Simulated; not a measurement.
## Single-point calculation, with input and output: P

System: P (P4/mmm, 4 atoms in the cell).
Method: DFT PBEsol, scalar-relativistic, plane waves, PAW, no spin polarisation.

The structure derives from a Materials Project entry. It belongs to a series of runs on one base structure; here: mode 10 (232.8 1/cm) frozen in, largest displacement -0.120 A. Figures and captions count atoms from 1; the log counts them from 0 in places.

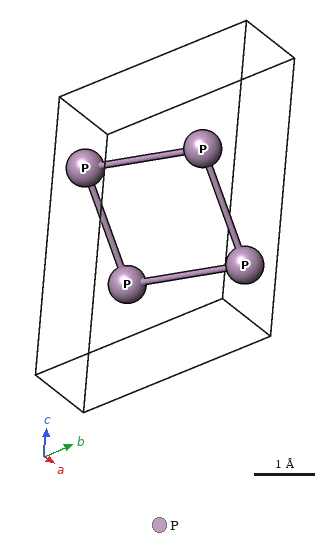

Figure 1. The input geometry (ball-and-stick view of the cell of the calculation, seen slightly off an axis). An atom can appear more than once, as a periodic image.

## Input file
```yaml
crystal:
  lattice:
    - [-2.4347371633, 2.4346254889, -0.0052449062]
    - [-2.4347371633, -2.4346254889, -0.0052449062]
    - [-2.4446393703, 0.0, 4.7877026466]
  atoms:
    - { symbol: P, position: [0.3624939959, 0.3624939959, 0.2750367301] }
    - { symbol: P, position: [0.8624939959, 0.8624939959, 0.2750367301] }
    - { symbol: P, position: [0.6375060041, 0.6375060041, 0.7249632699] }
    - { symbol: P, position: [0.1375060041, 0.1375060041, 0.7249632699] }
basis:
  ecutwfc: 420
kpoints:
  mp_grid: { grid: [18, 18, 18] }
hamiltonian:
  xc: pbesol
scf:
  occupations: { method: gaussian, width: 0.15 }
output:
  forces: true
  stress: true
  eigenvalues: true
```

Launch command:
```bash
dft run input.yaml --threads 2 --pin off --max-ram 5120MiB --backend cpu --events-out ev --progress --plain --runs-dir out
```

## What the program printed
```
Engine: dft, x86_64-unknown-linux-gnu
Pseudopotentials: kind: paw
Pseudopotential: P, paw, valence charge 5, recommended cutoff 420 eV (normal), P.paw
Functional definition: PBEsol
  exchange = pbesol_x
  correlation = pbesol_c
Crystal: 4 atoms, lattice volume = 56.822 Å³
Basis set: ecut = 420 eV, 1105 PW (Γ), exchange–correlation on 48×48×72 points (8 copies of the dense FFT grid, shifted against one another)
Bands: 14, of which v1, the nominal top of the filled ones, is band 10 counted from 1 (9 counted from 0)
Symmetry: 8 space group operations
Space group: P2/m (ITA 10), of the structure as read, at distance tolerance 3.8e-5 Å
k-points: 1550 of 5832
Non-local potential: P, projectors of the file, l = 0: 2, l = 1: 2, l = 2: 2
PAW form: soft (Blöchl's): semilocal exchange-correlation on the pseudo side does not see the compensation charge
PAW frozen core: P, regenerated for the run's functional, and the local potential with it (the file was generated under x = pbe(κ = 0.804, μ = 0.2195149727645171), c = pbe(β = 0.06672455060314922))
PAW one-centre angular grid: P, 110 points (default); XC on 64 Gauss nodes
Initial density: superposition of atomic densities (neutral atoms: chi_scale 0, normalization atom), corrected by the library's trained network
Initial wavefunctions: pseudopotential atomic-orbital guess
Functional: x = pbesol(κ = 0.804, μ = 0.12345679012345678), c = pbesol(β = 0.046)
SCF iter   1: F=—  HF=-2959.994586 eV  |F-HF|=—  |Δ(HF+E_count)|=         —  Δρ=3.65e-3  dr2=1.41e-2  ethr=1.77e-3  ⟨swp⟩=5.6  Hψ=137373  notcnv=0
preconditioner: auto → Kerker (q_TF=auto, 2.293 Å⁻¹)  [metal: Δε(μ)=0.010 eV  Ē_g=9.653 eV  σ=0.150 eV  W_gap=0.04  n_scr=10 (ndim 8)  ℏωp=22.0 eV  f_vac=0.000  D(μ)=0.88/eV (n_scr^D=2)]
SCF iter   2: F=—  HF=-2959.992638 eV  |F-HF|=—  |Δ(HF+E_count)|=   1.95e-3  Δρ=2.05e-3  dr2=4.84e-3  ethr=7.07e-5  ⟨swp⟩=1.1  Hψ=34314  notcnv=0
SCF iter   3: F=—  HF=-2959.991566 eV  |F-HF|=—  |Δ(HF+E_count)|=   1.07e-3  Δρ=3.10e-4  dr2=4.95e-5  ethr=2.42e-5  ⟨swp⟩=2.0  Hψ=32470  notcnv=0
SCF iter   4: F=—  HF=-2959.991568 eV  |F-HF|=—  |Δ(HF+E_count)|=   1.93e-6  Δρ=8.03e-5  dr2=1.14e-5  ethr=2.47e-7  ⟨swp⟩=2.0  Hψ=32890  notcnv=0
SCF iter   5: F=—  HF=-2959.991566 eV  |F-HF|=—  |Δ(HF+E_count)|=   2.05e-6  Δρ=2.92e-5  dr2=1.61e-6  ethr=5.71e-8  ⟨swp⟩=2.4  Hψ=32615  notcnv=0
SCF iter   6: F=-2959.991565 eV  HF=-2959.991565 eV  |F-HF|=6.46e-8  |Δ(HF+E_count)|=   3.75e-7  Δρ=6.70e-6  dr2=7.62e-8  ethr=5.00e-10  ⟨swp⟩=4.8  Hψ=123234  notcnv=0
SCF 1 converged in 6 iterations: F = -2959.991565 eV  dr2 = 7.62e-8
  greatest PAW one-centre occupation: 0.798 electrons in one spin orbital (limit 2), on the P atom at site 3 (counted from 0), in its partial waves of l = 0
SCF converged after 6 iterations
Free energy (F): -2959.991565 eV
Harris-Foulkes:  -2959.991565 eV  (|F-HF|=6.46e-8)
Internal energy: -2959.981925 eV  (E = F + TS)
E sigma→0 (E₀):  -2959.986745 eV
Entropy (-TS):   -0.009640 eV (-2.410 meV/atom)
Fermi energy:    11.413786 eV
--- Per-component energies (eV) ---
  E_band       = 87.997673
  E_kinetic    = 291.305479
  E_local      = -117.421253  (includes V_loc(G=0)·N_el)
  E_nonlocal   = 134.774013
  E_hartree    = 29.636326
  E_xc         = -249.075205
  E_vxc        = -249.547985  (∫ρ·V_xc dr)
  E_paw        = -2216.231513  (= ΣΔE_a)
  E_vpaw       = -30.383688  (= ΣTr[D̂ρ^β])
  E_aug_tail   = 0.000013  (compensation charges beyond the density's cutoff)
  E_ewald      = -833.154168
  E_core_change = 0.184384  (= ΣΔE_core)
  E_smearing   = -0.009640  (= −TS)
  E_closure    = -0.000000  (closes the sum)
  Σ components = -2959.991565   (vs F -2959.991565, Δ=0.00e0)
--- Forces (eV/Å), atoms counted from 1 ---
  atom   1  P      0.00318630     0.00000000    -1.39997964
  atom   2  P      0.00318630     0.00000000    -1.39997964
  atom   3  P     -0.00318630     0.00000000     1.39997964
  atom   4  P     -0.00318630     0.00000000     1.39997964
  max |Σ_I F_I| component: 4.44e-16 eV/Å
--- Stress (GPa, compression-positive) ---
        0.901324       0.000000      -0.035700
        0.000000       0.917932      -0.000000
       -0.035700      -0.000000      15.391825
  P = ⅓ Tr σ = 5.7370 GPa (57.370 kbar)
--- Band table (eV; the first three rows and the last of 1550) ---
  k-point 0: bands = ["-5.7372", "-0.6658", "2.5012", "3.6078", "6.2812", "6.2821", "6.3888", "7.8506", "7.8515", "12.7304", "14.0771", "14.7642", "15.9630", "15.9650"]
  k-point 1: bands = ["-5.7223", "-0.7741", "2.6458", "3.5859", "6.2491", "6.2500", "6.4439", "7.9034", "7.9043", "12.6793", "14.1540", "14.5679", "15.9746", "15.9766"]
  k-point 2: bands = ["-5.6782", "-1.0512", "3.0317", "3.5260", "6.1656", "6.1666", "6.6034", "8.0476", "8.0486", "12.5547", "14.0878", "14.3549", "15.4823", "16.0089"]
  k-point 1549: bands = ["-1.4583", "-0.8044", "1.4583", "2.2046", "2.9296", "4.0983", "4.4570", "5.9606", "6.1957", "10.8380", "12.1399", "13.3114", "16.9024", "18.0639"]
```

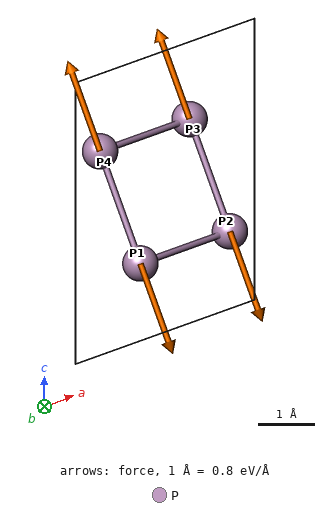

Figure 2. Forces on the atoms as orange arrows (ball-and-stick view of the cell of the calculation, along the b axis; atoms are numbered from 1 in the order of the input). The largest act on all 4 P atoms (1.40 eV/Å). The geometry is not a stationary point of this energy.

## Summary

| quantity | value |
| --- | --- |
| outcome | converged |
| space group (tolerance 0.01 Å) | P4/mmm (123) |
| electrons treated | 20 |
| free energy | −2959.9916 eV |
| Fermi energy | 11.414 eV |
| gap on the k-point mesh | none (metallic) |
| pressure | 5.74 GPa |
| largest force (length of the vector) | 1.400 eV/Å |
| hardware | 2 threads of Intel Xeon (Sapphire Rapids), 32 GiB of memory available, shared host |
| wall time | 21 s (CPU time 41 s) |
| peak memory | 1.2 GiB |
